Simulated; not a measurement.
# interstitial C in Si3N4: molecular dynamics, part 2 of 3

The plan is to see whether the interstitial stays in its void or moves on. The start is relaxed first. Runs: 120 steps of 1 fs at constant energy, with velocities drawn for 3000 K; 170 steps of 1.5 fs under a Nosé-Hoover thermostat at 2100 K. The host cell (P6_3/m) has 28 atoms; the extra atom is the last.

DFT PBE+D3(BJ), plane waves, PAW, scalar-relativistic, collinear spin. Earlier steps stand in the parts before.

### Step 4. Run 1

120 steps of 1 fs at constant energy, with velocities drawn for 3000 K, from the relaxed start.

Input file input.yaml:

```yaml
crystal:
  lattice:
    - [7.614, 0.0, 0.0]
    - [-3.807, 6.593917, 0.0]
    - [0.0, 0.0, 5.8246]
  atoms:
    - { symbol: Si, position: [0.16695697, 0.77301233, 0.12310105] }
    - { symbol: Si, position: [0.40343878, 0.17416782, 0.37300946] }
    - { symbol: Si, position: [0.22735933, 0.40723933, 0.12312019] }
    - { symbol: Si, position: [0.82501271, 0.23601581, 0.37329308] }
    - { symbol: Si, position: [0.58459735, 0.83733443, 0.12316799] }
    - { symbol: Si, position: [0.77150435, 0.5956931, 0.38070645] }
    - { symbol: "N", position: [0.32923373, 0.66794771, 0.12312265] }
    - { symbol: "N", position: [0.66394868, 0.33689411, 0.37482471] }
    - { symbol: "N", position: [0.34377066, 0.0319314, 0.12319736] }
    - { symbol: "N", position: [0.30196542, 0.3346286, 0.37116724] }
    - { symbol: "N", position: [0.96670671, 0.30802363, 0.12315706] }
    - { symbol: "N", position: [0.65980269, 0.97501853, 0.37574718] }
    - { symbol: "N", position: [0.72545288, 0.69823537, 0.12296273] }
    - { symbol: "N", position: [0.02971883, 0.6861641, 0.37780993] }
    - { symbol: Si, position: [0.17621516, 0.76605296, 0.62314255] }
    - { symbol: Si, position: [0.40342203, 0.17415245, 0.87339928] }
    - { symbol: Si, position: [0.23106589, 0.40582882, 0.62315316] }
    - { symbol: Si, position: [0.8249824, 0.2361308, 0.87304112] }
    - { symbol: Si, position: [0.59231551, 0.83049091, 0.62319706] }
    - { symbol: Si, position: [0.77156001, 0.59577583, 0.86556558] }
    - { symbol: "N", position: [0.33497692, 0.66614212, 0.62318649] }
    - { symbol: "N", position: [0.66390524, 0.33694031, 0.87155106] }
    - { symbol: "N", position: [0.32376646, 0.02971431, 0.6232012] }
    - { symbol: "N", position: [0.30192428, 0.33457511, 0.87512565] }
    - { symbol: "N", position: [0.96847109, 0.29657563, 0.6231816] }
    - { symbol: "N", position: [0.65971649, 0.97511758, 0.87062559] }
    - { symbol: "N", position: [0.70529069, 0.67985636, 0.6231269] }
    - { symbol: "N", position: [0.02971152, 0.68591394, 0.86840433] }
    - { symbol: C, position: [0.93340543, 0.9112231, 0.12266958], spin: 0.69 }
magnetization:
  spin_polarized: true
basis:
  ecutwfc: 420.0
kpoints:
  mp_grid: { grid: [2, 2, 2] }
hamiltonian:
  xc: pbe
  dispersion: d3bj
  pseudopotentials: { kind: paw, paw: { folder: soft_1 } }
scf:
  occupations: { method: fermi_dirac, width: 0.002 }
  lower_state_search: "off"
  max_iter: 79
md:
  timestep: 1
  n_steps: 120
  ensemble: nve
  temperature: 3000.0
  initial_velocities: maxwell_boltzmann
  seed: 466921
```

The run is started by

```console
> dft run input.yaml --threads 2 --pin off --max-ram 5120MiB --backend cpu --events-out ev --progress --plain --runs-dir out
```

The log of the run (excerpt; [...] marks lines left out):

```text
Warning: md: disabling space-group detection — thermal motion breaks the input geometry's symmetry, so no spatial operation reduces the k-mesh or symmetrises the density; time reversal is kept, so that k and −k are solved as one point where they differ and the mesh holds both, and exact [...]
Warning: RAYON_NUM_THREADS=2 ignored (pool sized by the plan → 2); use --threads N
[...]
Pseudopotentials: kind: paw
Pseudopotential: Si, paw, valence charge 4, recommended cutoff 420 eV (normal), <dir>
Pseudopotential: N, paw, valence charge 5, recommended cutoff 420 eV (normal), <dir>
[...]
spin-set hold released at iteration 8 (site moments contracting): the magnetisation degrees of freedom join the quasi-Newton model from the next iteration; the mixer history was flushed
[...]
md step     0: t =     0.00 fs  T =  3000.0 K  F+E_penalty+E_count = -14054.62195375 eV  E_kin = 10.857840 eV  conserved = -14043.76411384 eV  (13 SCF iters)
[...]
md step     5: t =     5.00 fs  T =  2120.8 K  F+E_penalty+E_count = -14051.42069654 eV  E_kin = 7.675667 eV  conserved = -14043.74502980 eV  (8 SCF iters, 3 dispersion substeps)
md step     6: t =     6.00 fs  T =  1840.6 K  F+E_penalty+E_count = -14050.40150395 eV  E_kin = 6.661811 eV  conserved = -14043.73969261 eV  (8 SCF iters, 3 dispersion substeps)
```

### Step 5. More of the same log: dynamics from the start

Output, continued (excerpt; [...] marks lines left out):

```text
md step     7: t =     7.00 fs  T =  1577.5 K  F+E_penalty+E_count = -14049.44478744 eV  E_kin = 5.709581 eV  conserved = -14043.73520617 eV  (8 SCF iters, 3 dispersion substeps)
[...]
md step    21: t =    21.00 fs  T =  1339.5 K  F+E_penalty+E_count = -14048.59385581 eV  E_kin = 4.848196 eV  conserved = -14043.74566008 eV  (8 SCF iters, 3 dispersion substeps)
[...]
  atom   4  Si    -3.14168987    -0.18729337    -0.43334185
  atom   5  Si    -0.89937316     0.29071096    -0.07196482
  atom   6  Si     0.39862176    -2.44934148    -0.68897067
  atom   7  N      3.20894017    -2.74203928     1.16890024
  atom   8  N      0.82928064     0.91704395     0.19287770
[...]
--- MD trajectory: 120 steps, t = 0.0 → 120.0 fs ---
  final state: T = 1733.6 K   F+E_penalty+E_count = -14050.02135030 eV   E_kin = 6.274300 eV
  conserved energy: peak-to-peak 3.321e-2 eV (1.145e-3 eV/atom) over 120.0 fs
```

Run time: 22 min. Hardware: 2 threads of Arm Neoverse V2, shared host; peak memory 0.81 GiB.

### Step 6. The trajectory

The trajectory, every 7 steps (energies from step 0); msd is the mean square displacement from the start, the centre of mass held:

```tsv
time (fs)	T (K)	potential energy change (meV/atom)	total energy change (meV/atom)	msd C (Å²)	msd N (Å²)	msd Si (Å²)
0.0	3000	0.0	0.00	0.000	0.000	0.000
7.0	1578	178.5	1.00	0.047	0.018	0.011
14.0	1013	248.8	0.83	0.141	0.038	0.027
21.0	1340	207.9	0.64	0.191	0.045	0.039
28.0	1215	223.4	0.72	0.161	0.047	0.048
35.0	1436	195.7	0.54	0.096	0.043	0.054
42.0	1424	197.4	0.75	0.048	0.044	0.052
49.0	1549	181.7	0.64	0.028	0.049	0.043
56.0	1575	178.6	0.70	0.024	0.049	0.040
63.0	1424	197.4	0.70	0.028	0.041	0.045
70.0	1284	215.0	0.84	0.032	0.035	0.048
77.0	1703	162.4	0.48	0.020	0.035	0.042
84.0	1468	192.0	0.75	0.009	0.044	0.038
91.0	1291	214.1	0.82	0.010	0.044	0.038
98.0	1615	173.5	0.55	0.026	0.039	0.038
105.0	1381	202.9	0.82	0.064	0.042	0.033
112.0	1477	190.8	0.72	0.124	0.042	0.028
119.0	1732	158.9	0.57	0.190	0.034	0.028
120.0	1734	158.6	0.59	0.199	0.033	0.029
```

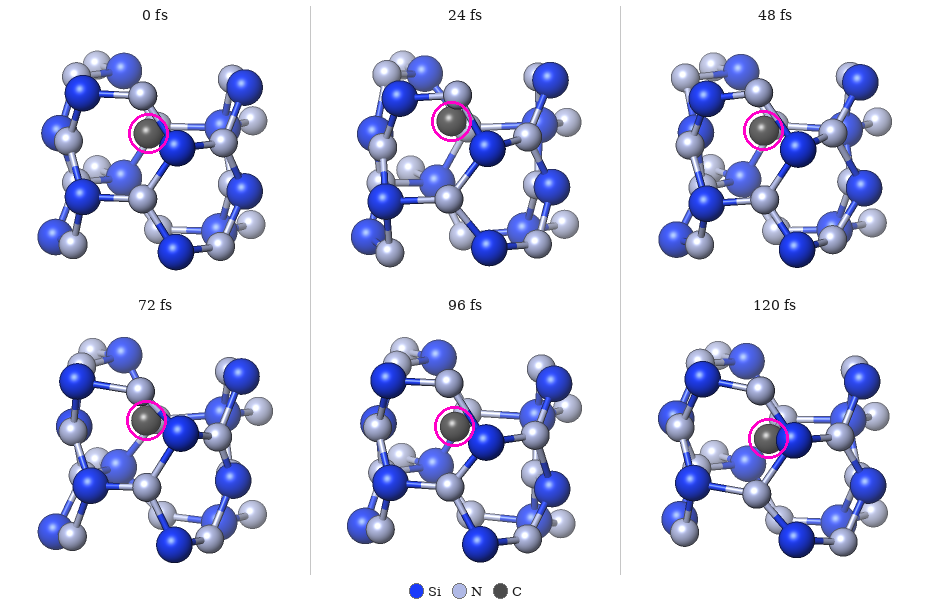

The system at six times, viewed from a free direction. Each atom of the cell is drawn once, at one copy chosen for all pictures, so bonds across the cell's faces may be missing. Atoms are followed across the cell's faces. Sticks are the contacts of the first frame, kept unless stretched by 40 %.

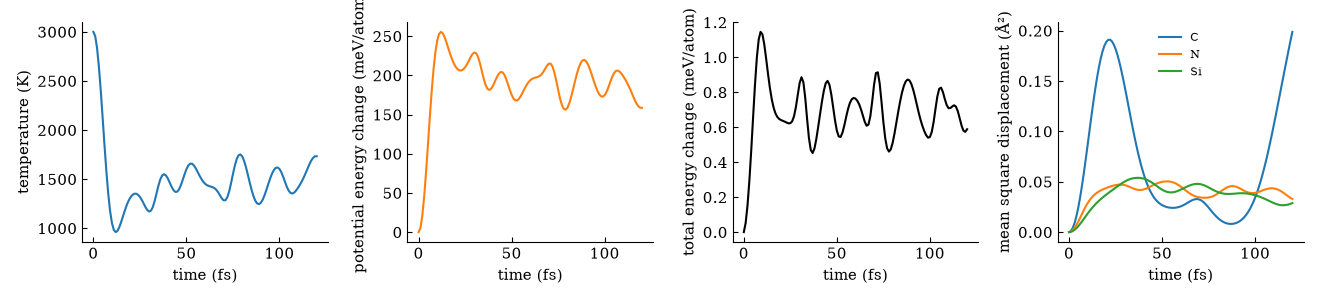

Traces against time; each panel has its own scale.

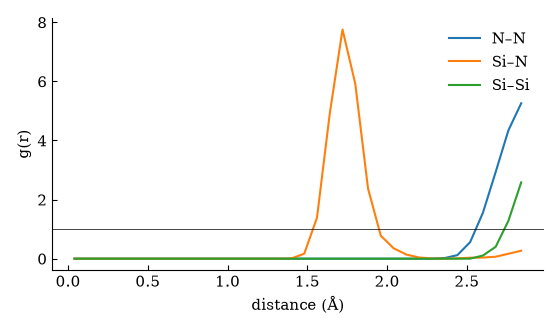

Pair distribution functions over the second half of the run, in bins of 0.08 Å, lightly smoothed, out to 2.9 Å.

First peaks of g(r) (not always the tallest), and, where a minimum follows, the mean number of second-named atoms round a first-named one up to the next minimum:

```tsv
pair	peak (Å)	height	minimum (Å)	neighbours
Si–N	1.72	7.8	2.36	4.0
```

### Step 7. Positions and forces

Positions (Å) and forces (eV/Å):

```xyz
29
Lattice="7.614 0.000 0.000 -3.807 6.594 0.000 0.000 0.000 5.825" Properties=species:S:1:pos:R:3:forces:R:3 pbc="T T T" time_fs=40.0 T=1507 dE=5.4213
Si   -2.026    5.273    0.716    1.356   -1.892   -0.288
Si    2.265    1.201    1.965    0.894   -0.928    2.995
Si    0.275    2.814    0.704   -2.840    0.382    1.829
Si    5.412    1.310    2.362    2.267    4.303   -1.429
Si    1.174    5.573    0.718   -1.497   -2.693    0.176
Si    3.649    3.676    2.070    2.076    1.301    4.417
N    -0.199    4.493    0.703    2.071   -0.051   -0.518
N     3.795    2.018    2.115    0.329   -0.606    0.415
N     2.450    0.274    0.528   -0.054    0.770    0.812
N     1.088    2.423    2.186   -0.269    0.181    0.079
N     6.372    1.866    0.822   -1.507   -0.907    0.406
N     1.349    6.261    2.255   -0.067    0.592   -0.590
N     3.002    4.485    0.755   -2.768    2.482   -1.925
N    -2.209    4.195    2.199   -2.181    2.156   -0.332
Si   -1.549    5.095    3.598   -3.386   -0.099   -0.094
Si    2.473    1.309    4.962    0.533   -1.984   -0.719
Si    0.214    2.919    3.785   -0.780   -6.912   -2.971
Si    5.376    1.534    5.250    4.225   -0.507   -0.952
Si    1.417    5.325    3.676    0.917    1.974   -0.755
Si    3.599    3.977    5.003   -0.985   -0.254   -1.668
N     0.007    4.481    3.660   -0.784    1.821    0.368
N     3.945    2.345    5.113   -4.254   -2.798   -0.531
N     2.128    0.260    3.534    1.282    0.179   -0.610
N     1.131    2.325    5.095   -0.431    1.511    0.487
N     6.291    1.935    3.787    0.183   -0.230   -0.590
N     1.368    6.336    5.045    0.095    2.067    1.241
N     2.843    4.474    3.518    0.665   -1.869    0.594
N    -2.514    4.555    4.996    4.554    2.445   -0.260
C     3.711    5.833    0.864    0.359   -0.435    0.415
29
Lattice="7.614 0.000 0.000 -3.807 6.594 0.000 0.000 0.000 5.825" Properties=species:S:1:pos:R:3:forces:R:3 pbc="T T T" time_fs=80.0 T=1732 dE=4.6050
Si   -1.983    5.314    0.625   -0.020   -1.423    2.040
Si    2.634    1.242    2.175   -2.842   -1.013    3.465
Si    0.163    2.775    0.790    0.607    1.637   -1.954
Si    5.451    1.615    2.104    1.052   -0.539    0.504
Si    1.205    5.466    0.781   -0.807   -0.556   -1.145
Si    3.520    3.938    2.362    1.163    0.873   -1.341
N    -0.295    4.526    0.756    2.992   -0.870   -0.175
N     3.920    2.282    2.309   -0.120    0.267   -0.632
N     2.410    0.349    0.838    0.533   -2.520   -2.329
N     1.210    2.254    2.024   -1.033    1.316    2.784
N     6.275    2.042    0.692   -1.130   -1.045   -0.961
N     1.429    6.498    2.145   -1.190   -1.630    0.484
N     2.984    4.576    0.735   -2.094    0.728    0.915
N    -2.564    4.737    2.236    0.471   -1.496   -0.680
Si   -1.549    5.002    3.552   -1.872    1.096    0.690
Si    2.186    1.085    5.197    3.881    1.549   -3.606
Si    0.295    2.680    3.605    0.534   -0.782   -2.513
Si    5.616    1.398    5.008   -2.554    1.189    0.818
Si    1.301    5.518    3.585   -0.569   -1.207    1.400
Si    3.636    3.773    5.073   -1.072    0.049   -1.038
N    -0.032    4.314    3.523    1.228    2.234    0.212
N     3.878    2.100    5.007   -0.847   -0.502    0.963
N     2.368    0.140    3.678    0.421    1.927   -0.133
N     0.959    2.257    5.066    0.744   -0.235    2.361
N     6.451    1.760    3.501   -0.616    0.640    1.346
N     1.393    6.314    5.138   -0.014    0.891   -1.462
N     2.569    4.369    3.698    1.943   -0.814    0.300
N    -2.470    4.528    4.939    1.054    0.598    0.857
C     3.680    5.924    0.786    0.159   -0.363   -1.171
29
Lattice="7.614 0.000 0.000 -3.807 6.594 0.000 0.000 0.000 5.825" Properties=species:S:1:pos:R:3:forces:R:3 pbc="T T T" time_fs=120.0 T=1734 dE=4.6006
Si   -1.611    4.997    0.836   -1.954    1.281   -0.522
Si    2.419    1.159    2.285    1.951   -0.362   -1.836
Si    0.229    2.574    0.644   -0.271    1.474   -1.958
Si    5.455    1.551    2.069   -3.142   -0.187   -0.433
Si    1.137    5.621    0.661   -0.899    0.291   -0.072
Si    3.577    4.056    2.225    0.399   -2.449   -0.689
N    -0.106    4.397    0.558    3.209   -2.742    1.169
N     3.765    2.269    2.178    0.829    0.917    0.193
N     2.703    0.091    0.809   -1.776    0.974    0.833
N     1.086    2.191    2.025   -1.239   -0.196    3.108
N     6.229    1.866    0.588    2.078    1.798    0.889
N     1.240    6.473    2.170    1.044   -1.627    0.123
N     2.718    4.701    0.632    0.093   -0.014    2.836
N    -2.439    4.682    2.315   -0.621   -0.119   -0.368
Si   -1.677    5.099    3.846    2.293   -1.353   -2.969
Si    2.637    0.991    5.188   -0.143    3.100   -0.310
Si    0.163    2.602    3.678    1.536    1.713   -2.740
Si    5.326    1.685    4.981    3.401   -2.176   -0.901
Si    1.339    5.406    3.587   -2.780    2.292    0.624
Si    3.506    3.982    5.164    0.858   -1.322   -3.431
N    -0.079    4.336    3.668    1.163    0.395   -0.360
N     3.889    2.299    5.237   -5.856    0.609   -0.298
N     2.590    0.157    3.703   -1.760    0.513   -0.181
N     1.208    2.223    4.960   -0.521   -1.193    2.465
N     6.191    2.025    3.478    0.852   -0.362    2.394
N     1.175    6.575    5.018    0.518   -2.543   -0.982
N     2.756    4.502    3.610    0.298   -0.206    1.683
N    -2.432    4.414    5.159    0.632    0.229    1.091
C     3.605    5.936    0.276   -0.189    1.267    0.643
```

Reading of run 1. The temperature starts at 3000 K and averages 1479 K in the second half, where it ranges from 1246 to 1752 K. About half is expected from a start at a minimum: kinetic energy passes into potential energy until both shares match. The total energy strays from its start by at most 1.15 meV/atom, 0.6 % of the mean kinetic energy, so a step of 1 fs is short enough over this time. The farthest move is 0.48 Å, against a mean nearest distance of 1.7 Å at the start: no atom has changed site so far. The interstitial C29 strays up to 0.45 Å from where this run began and ends 0.45 Å from it (the host's drift taken out), so it has kept its site.

### Step 8. Run 2

170 steps of 1.5 fs under a Nosé-Hoover thermostat at 2100 K, starting from the last frame of an earlier run, with new velocities.

Input file input.yaml:

```yaml
crystal:
  lattice:
    - [7.614, 0.0, 0.0]
    - [-3.807, 6.593917, 0.0]
    - [0.0, 0.0, 5.8246]
  atoms:
    - { symbol: Si, position: [0.16734891, 0.75775246, 0.14359306] }
    - { symbol: Si, position: [0.40553594, 0.17575168, 0.39226853] }
    - { symbol: Si, position: [0.22527622, 0.3903247, 0.11054891] }
    - { symbol: Si, position: [0.83410988, 0.23525479, 0.35522541] }
    - { symbol: Si, position: [0.57558579, 0.85243473, 0.11345118] }
    - { symbol: Si, position: [0.7772987, 0.61510007, 0.38196843] }
    - { symbol: "N", position: [0.31955136, 0.66684421, 0.09573457] }
    - { symbol: "N", position: [0.66654482, 0.34416989, 0.37397118] }
    - { symbol: "N", position: [0.36186143, 0.01381338, 0.13885276] }
    - { symbol: "N", position: [0.30871171, 0.3322154, 0.3477405] }
    - { symbol: "N", position: [0.95959329, 0.28301584, 0.1008581] }
    - { symbol: "N", position: [0.65366633, 0.98166605, 0.37260497] }
    - { symbol: "N", position: [0.71338168, 0.71287229, 0.10854789] }
    - { symbol: "N", position: [0.03469682, 0.71002809, 0.39749978] }
    - { symbol: Si, position: [0.16637157, 0.77327543, 0.66036997] }
    - { symbol: Si, position: [0.4214885, 0.15036559, 0.89066251] }
    - { symbol: Si, position: [0.21877504, 0.3946845, 0.63138081] }
    - { symbol: Si, position: [0.8272984, 0.25547911, 0.8552218] }
    - { symbol: Si, position: [0.58574692, 0.81991032, 0.61587306] }
    - { symbol: Si, position: [0.7624689, 0.60396931, 0.8866057] }
    - { symbol: "N", position: [0.31837286, 0.65760895, 0.6297984] }
    - { symbol: "N", position: [0.68513226, 0.34864895, 0.89905219] }
    - { symbol: "N", position: [0.35206175, 0.02380204, 0.63569685] }
    - { symbol: "N", position: [0.32719044, 0.33710112, 0.85164297] }
    - { symbol: "N", position: [0.9666408, 0.30711838, 0.59707372] }
    - { symbol: "N", position: [0.65292138, 0.99717622, 0.86154982] }
    - { symbol: "N", position: [0.70342138, 0.68281225, 0.61973562] }
    - { symbol: "N", position: [0.01528597, 0.6693963, 0.88578212] }
    - { symbol: C, position: [0.9236513, 0.90027465, 0.04734014], spin: 1.0 }
magnetization:
  spin_polarized: true
basis:
  ecutwfc: 420.0
kpoints:
  mp_grid: { grid: [2, 2, 2] }
hamiltonian:
  xc: pbe
  dispersion: d3bj
  pseudopotentials: { kind: paw, paw: { folder: soft_1 } }
scf:
  occupations: { method: fermi_dirac, width: 0.05 }
  lower_state_search: "off"
md:
  timestep: 1.5
  n_steps: 170
  ensemble: nvt_nose_hoover
  temperature: 2100.0
  initial_velocities: maxwell_boltzmann
  seed: 42169
  nose_hoover: { tau: 200.0, chain_length: 3 }
```

The run is started by

```console
> dft run input.yaml --threads 2 --pin off --max-ram 5120MiB --backend cpu --events-out ev --progress --plain --runs-dir out
```

The log of the run (excerpt; [...] marks lines left out):

```text
Warning: md: disabling space-group detection — thermal motion breaks the input geometry's symmetry, so no spatial operation reduces the k-mesh or symmetrises the density; time reversal is kept, so that k and −k are solved as one point where they differ and the mesh holds both, and exact [...]
Warning: RAYON_NUM_THREADS=2 ignored (pool sized by the plan → 2); use --threads N
[...]
[... 3 set-up lines as earlier in the session ...]
[...]
spin-set hold released at iteration 8 (site moments contracting): the magnetisation degrees of freedom join the quasi-Newton model from the next iteration; the mixer history was flushed
[...]
md step     0: t =     0.00 fs  T =  2100.0 K  F+E_penalty+E_count = -14050.02135646 eV  E_kin = 7.600488 eV  conserved = -14042.42086852 eV  (13 SCF iters)
[...]
md step     3: t =     4.50 fs  T =  2018.6 K  F+E_penalty+E_count = -14049.72357147 eV  E_kin = 7.305718 eV  conserved = -14042.41784192 eV  (8 SCF iters, 3 dispersion substeps)
md step     4: t =     6.00 fs  T =  1906.5 K  F+E_penalty+E_count = -14049.31452428 eV  E_kin = 6.900213 eV  conserved = -14042.41433029 eV  (8 SCF iters, 3 dispersion substeps)
```

### Step 9. The output, continued: dynamics from the last frame of the run before

Output, continued (excerpt; [...] marks lines left out):

```text
md step     5: t =     7.50 fs  T =  1772.3 K  F+E_penalty+E_count = -14048.82561702 eV  E_kin = 6.414607 eV  conserved = -14042.41112669 eV  (8 SCF iters, 3 dispersion substeps)
[...]
md step    19: t =    28.50 fs  T =  1711.9 K  F+E_penalty+E_count = -14048.58733509 eV  E_kin = 6.195960 eV  conserved = -14042.41161023 eV  (8 SCF iters, 3 dispersion substeps)
[...]
  atom   4  Si    -1.30861529    -0.49908231     0.03535435
  atom   5  Si    -0.20708342    -2.52220891    -0.94120420
  atom   6  Si     0.19402685    -0.86898765     3.43570616
  atom   7  N      0.31412703     1.90911168    -3.03828673
  atom   8  N      0.35112619     0.09140707     1.66768541
[...]
--- MD trajectory: 170 steps, t = 0.0 → 255.0 fs ---
  final state: T = 2102.4 K   F+E_penalty+E_count = -14047.88752415 eV   E_kin = 7.609129 eV
  conserved energy: peak-to-peak 4.767e-2 eV (1.644e-3 eV/atom) over 255.0 fs
```

It took 30 min on 2 threads of Arm Neoverse V2, shared host; peak memory 0.81 GiB.

(Part 2 of 3 ends here.)
